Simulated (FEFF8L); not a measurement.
# Fine structure above the Cl K edge of TiClO

TiClO (space group Pmmn, No. 59); a = 3.380 Å, b = 3.790 Å and c = 8.030 Å. The EXAFS of the Cl atoms was computed with FEFF from the structure: scattering paths within 5 Å, amplitude factor 0.9. Left: the oscillations, weighted by k². Right: the size of their Fourier transform over k from 3 to 11.5 1/Å. Ticks at the foot mark the neighbours' distances.

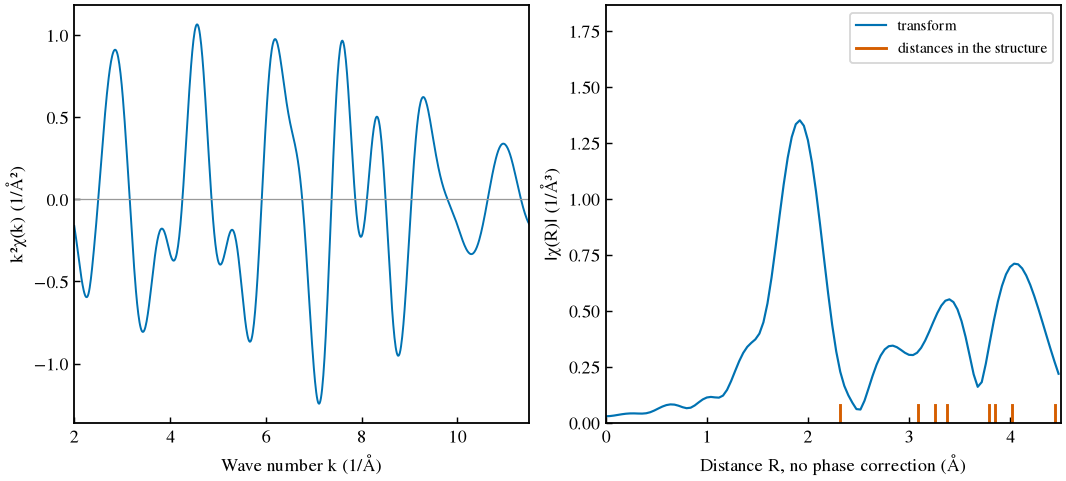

The transform's highest peak stands at 1.92 Å, 0.40 Å short of the nearest shell (two Ti at 2.32 Å): without a phase correction peaks appear at too small a distance. Farther out follow one O at 3.09 Å, four O at 3.26 Å and two Cl at 3.38 Å. Thermal motion is put in for 77 K by a Debye model, whose Debye temperature of 370 K is assumed. As all pairs share one Debye temperature, stiff bonds come out too soft and soft ones too stiff.

Wall times in the study that this comes from, which may hold more runs than are used here (FEFF8L, TiClO, core hole full), all on 1 thread of Arm Neoverse N1, shared host:

| run | wall time |
| --- | --- |
| EXAFS paths | 30 s |
| EXAFS from stored paths | 0.2 s |

Each time is that of one step. Some steps read the files of earlier runs, which need not all be listed here.
